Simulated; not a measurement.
Run report: Al9H, single-point calculation

Al9H (slab, 20 atoms in the cell), computed with DFT PBE, scalar-relativistic, plane waves, PAW, no spin polarisation.

The structure derives from a Materials Project entry. Figures and captions count atoms from 1; the log counts them from 0 in places.

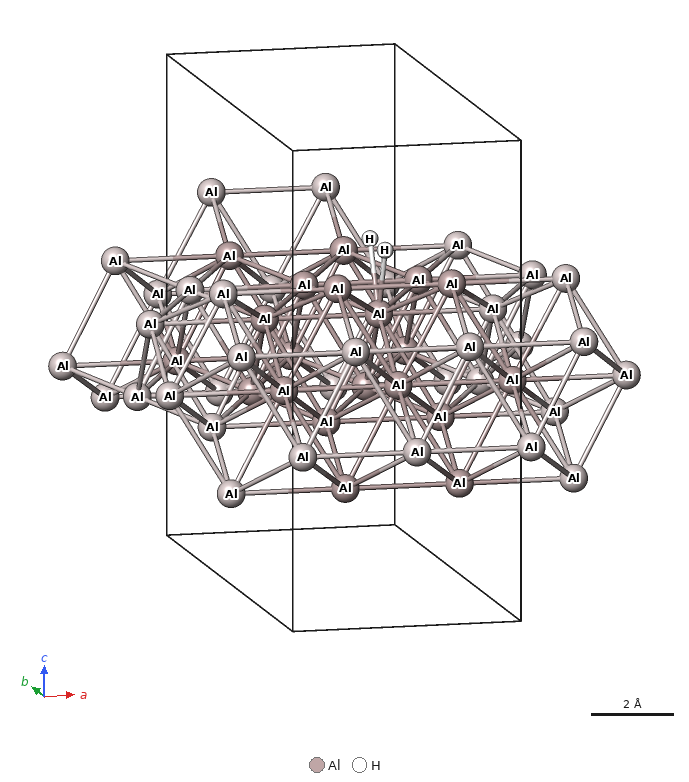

The structure as given in the input (ball-and-stick view of the cell of the calculation, with the vacuum cut short, seen slightly off an axis; neighbours outside the cell are drawn fainter).

The input:
```yaml
crystal:
  lattice:
    - [5.708644666, 0.0, 0.0]
    - [-1.4271611665, 9.7033329366, 0.0]
    - [0.0, 0.0, 22.7902708839]
  atoms:
    - { symbol: Al, position: [0.2662242802, 0.0648971207, 0.1755134908] }
    - { symbol: Al, position: [0.7662242802, 0.0648971207, 0.1755134908] }
    - { symbol: Al, position: [0.3354843969, 0.3419375876, 0.2192156219] }
    - { symbol: Al, position: [0.8354843969, 0.3419375876, 0.2192156219] }
    - { symbol: Al, position: [0.1493364202, 0.597345681, 0.2279560482] }
    - { symbol: Al, position: [0.6493364202, 0.597345681, 0.2279560482] }
    - { symbol: Al, position: [0.4631884436, 0.8527537744, 0.2366964744] }
    - { symbol: Al, position: [0.9631884436, 0.8527537744, 0.2366964744] }
    - { symbol: Al, position: [0.0319869115, 0.1277383811, 0.2808269846] }
    - { symbol: Al, position: [0.5319869115, 0.1277383811, 0.2808269846] }
    - { symbol: Al, position: [0.0997952748, 0.4042696946, 0.330108953] }
    - { symbol: Al, position: [0.5997952748, 0.4042696946, 0.330108953] }
    - { symbol: Al, position: [0.4144272444, 0.6597110304, 0.3369829646] }
    - { symbol: Al, position: [0.9144272444, 0.6597110304, 0.3369829646] }
    - { symbol: Al, position: [0.2263180843, 0.9111292163, 0.3449343063] }
    - { symbol: Al, position: [0.7263180843, 0.9111292163, 0.3449343063] }
    - { symbol: Al, position: [0.2962616061, 0.1814597108, 0.3857027821] }
    - { symbol: Al, position: [0.7962616061, 0.1814597108, 0.3857027821] }
    - { symbol: H, position: [0.6062804321, 0.3644752335, 0.4054480498] }
    - { symbol: H, position: [0.6062804321, 0.484890525, 0.4054480498] }
basis:
  ecutwfc: 420
kpoints:
  mp_grid: { grid: [5, 3, 1] }
hamiltonian:
  xc: pbe
scf:
  occupations: { method: gaussian, width: 0.1 }
output:
  forces: true
  eigenvalues: true
  write_density: true
  write_potential: true
  elf: true
  volumetric_format: npy
efield:
  axis: 3
  dipole_correction: true
  ramp_width: 0.04
```

Machine: 1 thread of AMD EPYC (Zen 5), 32 GiB of memory available, shared host.

Command:
```bash
dft run input.yaml --threads 1 --pin off --max-ram 3072MiB --backend cpu --events-out ev --progress --plain --runs-dir out
```

The program's output:
```
Engine: dft, x86_64-unknown-linux-gnu
Pseudopotentials: kind: paw
Pseudopotential: Al, paw, valence charge 3, recommended cutoff 420 eV (normal), Al.paw
Pseudopotential: H, paw, valence charge 1, recommended cutoff 420 eV (normal), H.paw
Functional definition: PBE
  parameter kappa = 0.804
  parameter beta = 0.06672455060314922
  exchange = pbe_x(kappa = kappa, mu = beta*pi^2/3)
  correlation = pbe_c(beta = beta)
Crystal: 20 atoms, lattice volume = 1262.419 Å³
Basis set: ecut = 420 eV, 24709 PW (Γ), exchange–correlation on 80×144×320 points (8 copies of the dense FFT grid, shifted against one another)
Bands: 48, of which v1, the nominal top of the filled ones, is band 28 counted from 1 (27 counted from 0)
Symmetry: 1 space group operations
Space group: P1 (ITA 1), of the structure as read, at distance tolerance 1.1e-4 Å
k-points: 8 of 15 (time reversal used)
Non-local potential: Al, projectors of the file, l = 0: 2, l = 1: 2, l = 2: 1
Non-local potential: H, projectors of the file, l = 0: 2, l = 1: 1
PAW form: soft (Blöchl's): semilocal exchange-correlation on the pseudo side does not see the compensation charge
PAW one-centre angular grid: Al, 110 points (default); XC on 64 Gauss nodes
PAW one-centre angular grid: H, 110 points (default); XC on 64 Gauss nodes
Initial density: superposition of atomic densities (neutral atoms: chi_scale 0, normalization atom), corrected by the library's trained network
Initial wavefunctions: pseudopotential atomic-orbital guess
Functional: x = pbe(κ = 0.804, μ = 0.2195149727645171), c = pbe(β = 0.06672455060314922)
SCF iter   1: F=—  HF=-9699.220819 eV  |F-HF|=—  |Δ(HF+E_count)|=         —  Δρ=1.49e-3  dr2=1.03e-1  ethr=1.77e-3  p=0.013 e·Å  D=1.92e-3 V/Å  ΔV_dip=-0.04 eV  dr2_dipole=2.42e-4  V_vac-E_F(+/−)=3.97/4.02 eV  ⟨swp⟩=13.1  Hψ=2680  notcnv=0  defer=3
efield: sawtooth ramp at fractional position 0.7705 (placed from the atoms, in the widest stretch of the axis that holds none; the zero of the levels goes with the place), width 0.0400; the density the first Hamiltonian is built on has a dipole p = 0.013 e·Å; the dipole correction subtracts the counter field D = 1.92e-3 V/Å, which shifts the + side's vacuum level by -0.04 eV against the − side's; the planar-averaged density in the ramp window peaks in size at 3.4e-6 e/Å³
preconditioner: auto → LDOS  [metal: Δε(μ)=0.045 eV  Ē_g=6.039 eV  σ=0.100 eV  W_gap=0.25  n_scr=98 (ndim 8)  ℏωp=7.8 eV  f_vac=0.611  D(μ)=10.55/eV (n_scr^D=30)  β→1.0]
SCF iter   2: F=—  HF=-9699.207880 eV  |F-HF|=—  |Δ(HF+E_count)|=   1.29e-2  Δρ=4.92e-4  dr2=5.50e-3  ethr=1.85e-4  p=0.011 e·Å  D=1.59e-3 V/Å  ΔV_dip=-0.04 eV  dr2_dipole=8.03e-8  V_vac-E_F(+/−)=4.15/4.19 eV  ⟨swp⟩=2.2  Hψ=676  notcnv=0  defer=23
SCF iter   3: F=—  HF=-9699.208624 eV  |F-HF|=—  |Δ(HF+E_count)|=   7.44e-4  Δρ=1.86e-4  dr2=1.49e-3  ethr=9.82e-6  p=0.010 e·Å  D=1.44e-3 V/Å  ΔV_dip=-0.03 eV  dr2_dipole=6.90e-6  V_vac-E_F(+/−)=4.16/4.19 eV  ⟨swp⟩=2.0  Hψ=506  notcnv=0  defer=23
SCF iter   4: F=—  HF=-9699.208490 eV  |F-HF|=—  |Δ(HF+E_count)|=   1.34e-4  Δρ=4.50e-5  dr2=5.77e-5  ethr=2.66e-6  p=0.010 e·Å  D=1.49e-3 V/Å  ΔV_dip=-0.03 eV  dr2_dipole=2.45e-8  V_vac-E_F(+/−)=4.16/4.20 eV  ⟨swp⟩=2.1  Hψ=518  notcnv=0  defer=23
SCF iter   5: F=—  HF=-9699.208609 eV  |F-HF|=—  |Δ(HF+E_count)|=   1.19e-4  Δρ=1.28e-5  dr2=4.66e-6  ethr=1.03e-7  p=0.010 e·Å  D=1.47e-3 V/Å  ΔV_dip=-0.03 eV  dr2_dipole=5.94e-10  V_vac-E_F(+/−)=4.17/4.20 eV  ⟨swp⟩=3.1  Hψ=734  notcnv=0  defer=23
SCF iter   6: F=—  HF=-9699.208612 eV  |F-HF|=—  |Δ(HF+E_count)|=   2.56e-6  Δρ=2.90e-6  dr2=3.05e-7  ethr=8.32e-9  p=0.010 e·Å  D=1.48e-3 V/Å  ΔV_dip=-0.03 eV  dr2_dipole=8.02e-10  V_vac-E_F(+/−)=4.17/4.20 eV  ⟨swp⟩=2.6  Hψ=511  notcnv=0  defer=23
SCF iter   7: F=-9699.208612 eV  HF=-9699.208612 eV  |F-HF|=5.40e-8  |Δ(HF+E_count)|=   3.53e-7  Δρ=7.33e-7  dr2=1.49e-8  ethr=1.79e-10  p=0.010 e·Å  D=1.48e-3 V/Å  ΔV_dip=-0.03 eV  dr2_dipole=4.53e-11  V_vac-E_F(+/−)=4.17/4.20 eV  ⟨swp⟩=30.4  Hψ=3871  notcnv=0
SCF 1 converged in 7 iterations: F = -9699.208612 eV  dr2 = 1.49e-8
  greatest PAW one-centre occupation: 0.493 electrons in one spin orbital (limit 2), on the Al atom at site 1 (counted from 0), in its partial waves of l = 0
SCF converged after 7 iterations
Free energy (F): -9699.208612 eV
Harris-Foulkes:  -9699.208612 eV  (|F-HF|=5.40e-8)
Internal energy: -9699.154053 eV  (E = F + TS)
E sigma→0 (E₀):  -9699.181333 eV
Entropy (-TS):   -0.054559 eV (-2.728 meV/atom)
Fermi energy:    -1.221525 eV
Dipole field:    D = 0.001482 V/Å  (p = 0.010336 e·Å, saw-weighted, corrected)
Work function:   Φ+ = 4.1654 eV   Φ− = 4.1992 eV
Levels:          The Fermi level and band energies are counted from a zero that moves with the ramp; work functions are not
--- Per-component energies (eV) ---
  E_band       = -294.712574
  E_kinetic    = 401.041460
  E_local      = -10698.469517  (includes V_loc(G=0)·N_el)
  E_nonlocal   = 192.045230
  E_hartree    = 5196.872466
  E_xc         = -712.996462
  E_vxc        = -517.273913  (∫ρ·V_xc dr)
  E_paw        = -8411.400966  (= ΣΔE_a)
  E_vpaw       = -65.808783  (= ΣTr[D̂ρ^β])
  E_aug_tail   = -0.002132  (compensation charges beyond the density's cutoff)
  E_efield     = 0.000008  (sawtooth field / dipole correction)
  E_vefield    = 0.007727  (∫n·V_field dr)
  E_ewald      = 4333.755859
  E_smearing   = -0.054559  (= −TS)
  E_closure    = 0.000000  (closes the sum)
  Σ components = -9699.208612   (vs F -9699.208612, Δ=0.00e0)
--- Forces (eV/Å), atoms counted from 1 ---
  atom   1  Al    -0.10743559     0.13778199     0.03407331
  atom   2  Al     0.10304378     0.20705971    -0.01568926
  atom   3  Al    -0.10016272    -0.01551490    -0.03499013
  atom   4  Al     0.10810427     0.00922259    -0.05536349
  atom   5  Al    -0.02672507    -0.08805067    -0.00818454
  atom   6  Al     0.04587052    -0.08038132     0.16873397
  atom   7  Al    -0.05631825    -0.05551697    -0.12995028
  atom   8  Al     0.03623382    -0.07763360    -0.14189953
  atom   9  Al     0.00974670    -0.02178971    -0.00640183
  atom  10  Al    -0.03633108     0.05926283     0.07555331
  atom  11  Al     0.03740522     0.00500346    -0.07639213
  atom  12  Al    -0.03093535     0.26742763    -0.21942641
  atom  13  Al    -0.04008292    -0.08935829     0.04097199
  atom  14  Al     0.04465894    -0.05108220    -0.03937115
  atom  15  Al    -0.01001056     0.03620080    -0.02676618
  atom  16  Al     0.01400288     0.02279573     0.03589383
  atom  17  Al    -0.11183761    -0.14291920    -0.04934362
  atom  18  Al     0.04674035    -0.04902736    -0.02638335
  atom  19  H     -0.15200049     0.97120249     0.76075158
  atom  20  H      0.22603419    -1.04468337    -0.28583878
  max |Σ_I F_I| component: 2.27e-5 eV/Å
--- Band table (eV; the first three rows and the last of 8) ---
  k-point 0: bands = ["-11.3893", "-10.1234", "-9.7477", "-9.2897", "-8.3660", "-7.2491", "-6.8224", "-6.7200", "-6.3595", "-5.9040", "-5.8397", "-5.6434", "-5.2118", "-4.9754", "-4.6145", "-4.5474", "-4.4627", "-4.3576", "-3.6153", "-3.4924", "-3.3352", "-2.9726", "-2.8975", "-2.6127", "-2.3143", "-2.2343", "-2.1496", "-1.8460", "-1.5214", "-1.4157", "-1.1056", "-0.3716", "-0.1380", "0.0245", "0.3588", "0.4563", "0.5141", "0.7293", "0.8521", "0.9537", "1.2208", "1.3001", "1.3851", "1.6218", "2.1428", "2.2093", "2.2231", "2.3797"]
  k-point 1: bands = ["-11.2448", "-10.6667", "-9.6037", "-8.5698", "-8.4750", "-7.3046", "-6.9716", "-6.7400", "-6.5816", "-6.2152", "-5.8912", "-5.5367", "-5.4211", "-5.0332", "-4.6061", "-4.5332", "-4.4406", "-3.9140", "-3.6987", "-3.4198", "-3.3600", "-3.0148", "-2.7374", "-2.5770", "-2.3595", "-2.0704", "-1.6059", "-1.4798", "-1.2370", "-1.1374", "-0.9232", "-0.7559", "-0.5011", "-0.4336", "-0.2559", "0.1867", "0.4188", "0.6042", "0.7689", "0.9898", "1.0884", "1.3579", "1.3911", "1.7047", "1.9562", "2.1345", "2.2206", "2.3916"]
  k-point 2: bands = ["-11.2157", "-10.0365", "-9.5688", "-9.1152", "-8.4828", "-8.0975", "-7.3670", "-7.0576", "-6.4771", "-6.1386", "-5.8549", "-5.5330", "-5.2168", "-4.8051", "-4.7133", "-4.5687", "-4.1276", "-3.8983", "-3.5261", "-3.3019", "-2.9970", "-2.8877", "-2.7574", "-2.6395", "-2.3280", "-2.2194", "-1.9522", "-1.5856", "-1.2938", "-1.0259", "-0.5650", "-0.4969", "-0.2998", "-0.1294", "-0.0120", "0.2901", "0.5186", "0.6200", "0.9803", "1.2890", "1.4753", "1.6597", "1.8435", "1.9584", "2.0635", "2.2122", "2.5476", "2.6343"]
  k-point 7: bands = ["-10.6748", "-9.9805", "-9.4725", "-9.2624", "-8.8039", "-8.1478", "-7.9265", "-7.2478", "-6.7016", "-6.3688", "-6.1780", "-6.0132", "-5.8063", "-5.2630", "-4.8168", "-4.3607", "-3.7356", "-3.5663", "-3.4014", "-3.0620", "-2.7396", "-2.6970", "-2.3821", "-2.0194", "-1.5845", "-1.3966", "-1.1605", "-1.0593", "-0.8802", "-0.7311", "-0.3861", "-0.1707", "-0.0334", "0.0662", "0.0875", "0.2626", "0.6442", "0.8854", "1.1131", "1.1567", "1.3067", "1.4111", "1.5377", "1.8726", "2.0543", "2.1900", "2.2183", "2.3486"]
```

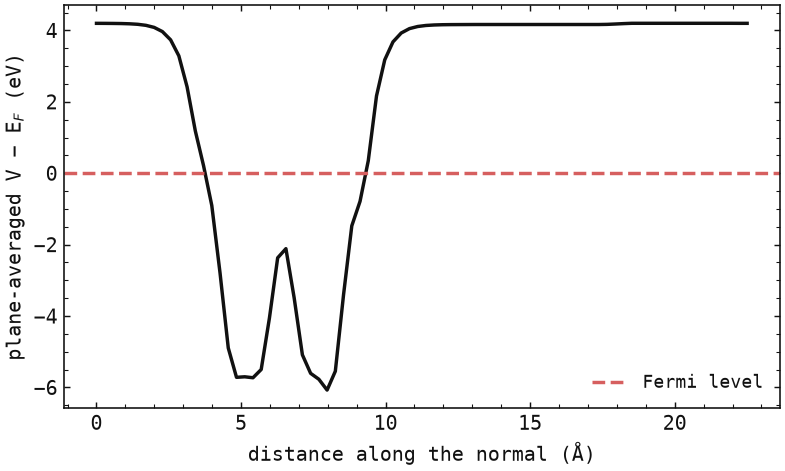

Plane average of the electrostatic potential energy of an electron across the cell, from the Fermi level. The vacuum level lies 4.17 eV above the Fermi level on the upper side and 4.20 eV on the lower.

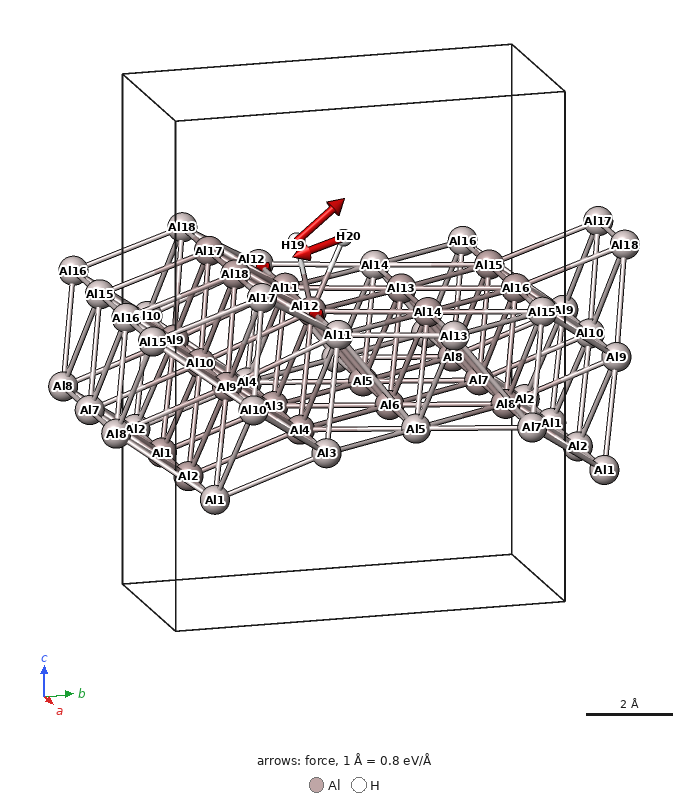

Forces on the atoms as red arrows (ball-and-stick view of the cell of the calculation, with the vacuum cut short, seen slightly off an axis; neighbours outside the cell are drawn fainter; atoms are numbered from 1 in the order of the input); the smallest are left out. The largest act on H19 (1.24 eV/Å); H20 (1.11 eV/Å). The geometry is not a stationary point of this energy.

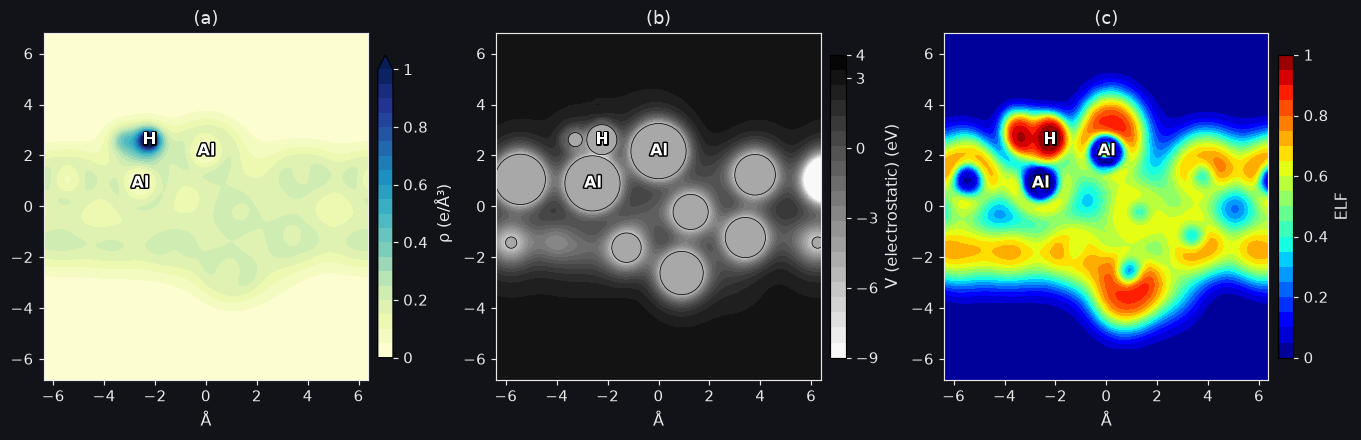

(a) valence charge density (pseudo); (b) electrostatic potential energy of an electron; (c) ELF on the (110) plane of the calculation cell, a cut from vacuum to vacuum. Grey discs, where drawn, cover atomic cores. The plane passes through Al and H nuclei. Al–H (1.76 Å): ρ is about 0.29 e/Å³ halfway; the ELF climbs to about 1 towards the hydrogen, as it does in any bond to H. Al–Al (2.89 Å): ρ is about 0.19 e/Å³ halfway; the ELF is about 0.55 at the midpoint; no localised pair between them. The density dies away to nearly zero in the vacuum. The fields are those of the smooth PAW valence density.

Key numbers:

```tsv
quantity	value
outcome	converged
electrons treated	56
free energy	−9699.2086 eV
work function, top face	4.17 eV
work function, bottom face	4.20 eV
Fermi energy	−1.222 eV
gap on the k-point mesh	none (metallic)
work function (upper face)	4.17 eV
largest force (length of the vector)	1.243 eV/Å
wall time	18 s
peak memory	1.2 GiB
```
